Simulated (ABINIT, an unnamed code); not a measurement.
# Quasiparticle gap of TaAlO4 (Cmmm) in ABINIT, part 3 of 3

How does a plane-wave GW calculation on TaAlO4 (Cmmm) run from the first input to the gap?

ABINIT 10.8.3; LDA and many-body steps on it, plane waves. Known limits of the many-body steps: not at the basis limit; no spin-orbit coupling; coarse k mesh.

So far. Step 4 (Empty states on the mesh, 2×2×4 mesh, 131 bands): On this mesh the gap is 1.715 eV. Step 5 (Screening, 2×2×4 mesh, 123 bands, screening to 176.9 eV): Local fields lower ε∞ by 7 %. On a Γ-centred mesh this coarse the value itself is usually too large, while a short band sum pulls it down.

## 6. Self-energy, 2×2×4 mesh, 123 bands, screening to 176.9 eV

The self-energy is evaluated for the states that the input lists, and the levels follow from it, in one-shot runs by the linearised quasiparticle equation.

This step: G0W0 on LDA, plane waves, norm-conserving pseudopotentials.

Input file run.abi:

```
acell 3*1.0 Angstrom
rprim 
  3.224356000000 -3.279989000000 0.000000000000
  3.224356000000 3.279989000000 0.000000000000
  0.000000000000 0.000000000000 3.013948000000
ntypat 3
znucl 73 13 8
natom 6
typat 1 2 3 3 3 3
xred 
  0.000000000000 0.000000000000 0.000000000000
  0.500000000000 0.500000000000 0.500000000000
  0.691802000000 0.691802000000 0.000000000000
  0.798437000000 0.201563000000 0.500000000000
  0.201563000000 0.798437000000 0.500000000000
  0.308198000000 0.308198000000 0.000000000000
pp_dirpath "pseudos"
pseudos "Ta.upf, Al.upf, O.upf"
ecut 36
ngkpt 2 2 4
nshiftk 1
shiftk 0 0 0
kptopt 1
chksymbreak 0
istwfk *1
occopt 1
irdwfk 1
optdriver 4
nband 123
gwcalctyp 0
ecutsigx 36
symsigma 1
nkptgw 1
kptgw 
  0.0000000000 0.0000000000 0.0000000000
bdgw 
  19 22
ecuteps 6.5
irdscr 1
ppmodel 1
indata_prefix "in"
outdata_prefix "out"
tmpdata_prefix "tmp"
```

On the command line:

```bash
OMP_NUM_THREADS=1 mpirun -n 4 abinit run.abi > log
```

Numbers of over 12 decimals in the logs are rounded to 6 here.

Log:

```text
.Version 10.8.3 of ABINIT. v10.8.2 released Aug 2026.

 Symmetries : space group Cm m m (# 65); Bravais oC (1-face-center ortho.)
[... echo of the input left out ...]
== DATASET  1 ==================================================================
-   mpi_nproc: 4, omp_nthreads: 1 (-1 if OMP is not activated)

--- !DatasetInfo
iteration_state: {dtset: 1, }
dimensions: {natom: 6, nkpt: 9, mband: 123, nsppol: 1, nspinor: 1, nspden: 1, mpw: 4468, }
cutoff_energies: {ecut:  36.0, pawecutdg:  -1.0, }
electrons: {nelect:   4.00000000E+01, charge:   0.00000000E+00, occopt:   1.00000000E+00, tsmear:   1.00000000E-02, }

 SIGMA: Calculation of the GW corrections

 Based on a program developped by R.W. Godby, V. Olevano, G. Onida, and L. Reining.
 Incorporated in ABINIT by V. Olevano, G.-M. Rignanese, and M. Torrent.
.Using double precision arithmetic ; gwpc =  8

[... cell and pseudopotentials left out ...]
--------------------------------------------------------------------------------

 ==== K-mesh for the wavefunctions ====
 Number of points in the irreducible wedge :     9
[... list of points left out ...]
 Together with  8 symmetry operations and time-reversal symmetry
 yields    16 points in the full Brillouin Zone.

 ==== Q-mesh for screening function ====
 Number of points in the irreducible wedge :     9
[... list of points left out ...]
 Together with  8 symmetry operations and time-reversal symmetry
 yields    16 points in the full Brillouin Zone.

 vcoul_init : cutoff-mode = AUXILIARY_FUNCTION
 q-points for optical limit:   1
     1)      0.000010    0.000020    0.000030
 setmesh: FFT mesh size selected  =    48x   48x   32
          total number of points  =        73728

 Number of electrons calculated from density =   40.0000; Expected =   40.0000
 average of density, n =  0.092978
 r_s =    1.3693
 omega_plasma =   29.4135 [eV]

 === KS Band Gaps ===
  >>>> For spin  1
   Minimum direct gap =   1.7152 [eV], located at k-point      :   0.0000  0.0000  0.0000
   Fundamental gap    =   1.7152 [eV], Top of valence bands at :   0.0000  0.0000  0.0000
                                       Bottom of conduction at :   0.0000  0.0000  0.0000
 SIGMA fundamental parameters:
 PLASMON POLE MODEL  1
 number of plane-waves for SigmaX                 4431
 number of plane-waves for SigmaC and W            319
 number of plane-waves for wavefunctions          4431
 number of bands                                   123
 number of independent spin polarizations            1
 number of spinorial components                      1
 number of k-points in IBZ                           9
 number of q-points in IBZ                           9
 number of symmetry operations                       8
 number of k-points in BZ                           16
 number of q-points in BZ                           16
 number of frequencies for dSigma/dE                 9
 frequency step for dSigma/dE [eV]                0.25
 number of omega for Sigma on real axis              0
 max omega for Sigma on real axis  [eV]           0.00
 zcut for avoiding poles [eV]                     0.10

 EPSILON^-1 parameters (SCR file):
 dimension of the eps^-1 matrix on file            319
 dimension of the eps^-1 matrix used               319
 number of plane-waves for wavefunctions          4431
 number of bands                                   123
 number of q-points in IBZ                           9
 number of frequencies                               2
 number of real frequencies                          1
 number of imag frequencies                          1

 matrix elements of self-energy operator (all in [eV])

 Perturbative Calculation

--- !SelfEnergy_ee
iteration_state: {dtset: 1, }
kpoint     : [   0.000,    0.000,    0.000, ]
spin       : 1
KS_gap     :    1.715
QP_gap     :    3.499
Delta_QP_KS:    1.784
data: !SigmaeeData |
     Band     E0 <VxcDFT>   SigX SigC(E0)      Z dSigC/dE  Sig(E)    E-E0       E
       19   5.090 -20.555 -25.782   4.753   0.790  -0.266 -20.929  -0.374   4.715
       20   5.606 -20.128 -25.365   4.905   0.781  -0.281 -20.387  -0.259   5.346
       21   7.321 -15.462  -9.539  -4.078   0.826  -0.210 -13.937   1.525   8.846
       22   9.624 -17.052 -10.495  -4.452   0.819  -0.221 -15.329   1.723  11.347

== END DATASET(S) ==============================================================
================================================================================

 -outvars: echo values of variables after computation  --------
           etotal      0.0000000000E+00
            nband         123
             nkpt           9
          spgroup          65
 [... the other variables as echoed above ...]

 Calculation completed.
```

This step gave:

```yaml
g0w0_gap_on_the_points_computed: 3.5 eV
starting_gap_on_the_mesh: 1.715 eV
k_of_the_valence_top: 0, 0, 0
k_of_the_conduction_bottom: 0, 0, 0
z_at_the_valence_top: 0.781
z_at_the_conduction_bottom: 0.826
least_direct_g0w0_gap_on_the_computed_points: 3.5 eV
```

The gap on the mesh goes from 1.72 eV to 3.50 eV, a correction of +1.78 eV.

Limits: finite bands, cutoff and mesh; no spin-orbit coupling; coarse k mesh. v1 is the top filled band, c1 the lowest empty one. Levels before and after the correction, in eV, zero at the valence-band top of each column:

```
           conduction bottom  valence top
Kohn-Sham               1.72         0.00
     G0W0               3.50         0.00
```

```
           level  energy (eV)
Kohn-Sham   Γ v2       -0.516
Kohn-Sham   Γ v1        0.000
Kohn-Sham   Γ c1        1.715
Kohn-Sham   Γ c2        4.018
     G0W0   Γ v2       -0.631
     G0W0   Γ v1        0.000
     G0W0   Γ c1        3.500
     G0W0   Γ c2        6.001
```

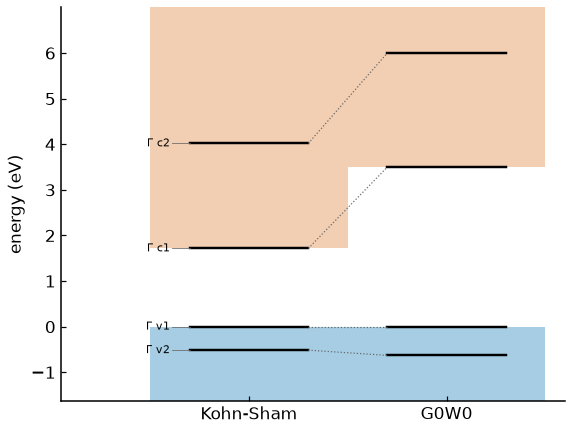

Levels before and after the correction. Shaded: valence and conduction bands.

## 8. Summary of results

```yaml
lda_gap: 1.72 eV, direct
g0w0_gap_on_the_mesh: 3.50 eV
gw_settings: 2×2×4 mesh, 123 bands, screening to 176.9 eV, Godby-Needs plasmon pole
known_limits: not at the basis limit; no spin-orbit coupling; coarse k mesh
```

What this shows: G0W0 moves the gap on the mesh from 1.72 eV to 3.50 eV (+1.78 eV), with Z of 0.78 and 0.83 at the edges. Local fields lower the RPA ε∞ on this mesh from 5.89 to 5.46; a Γ-centred mesh this coarse tends to raise both, most where the direct gap is narrow, while a short band sum lowers them. Only 1 of the mesh's irreducible points was corrected, so a valley elsewhere could overtake. The dearest step here is «empty states on the mesh». Bands and cutoff are finite, so the gap is not at the basis limit. The miss can reach some tenths of an eV and take either sign; the mesh is an error of its own. In the G0W0 run levels were corrected at 1 k point alone, so a gap called «on the mesh» is the least over those, and an edge elsewhere would be missed. The 2×2×4 mesh is coarse for this cell, which bears on the long-range parts of exchange and screening. The many-body steps are scalar-relativistic: spin-orbit coupling is not in them.

[Paths, hosts, dates, memory and timing lines, banners, echoed tables and standing remarks are left out of the program output.]

[Logs are printed without paths, hosts, clocks, repeated set-up lines and the standing remarks that a program may print on its own settings, such as how far it seeks lower states.]

[Runs of the session that timed out or met a known fault of the program may be left out.]

[Hosts, paths, dates, database ids (printed as entryN), source tags and the programs' standing remarks are cut or masked in the printed files.]

[G0W0 gaps are taken among the corrected bands and points alone; a level outside them can change the order at an edge.]

[Where the unnamed code stands beside ABINIT at settings called matched, ABINIT's density can come from a denser mesh and the files from another edition; pairs whose starting gaps differed by over 0.03 eV were left out, so agreement reads better than it is.]
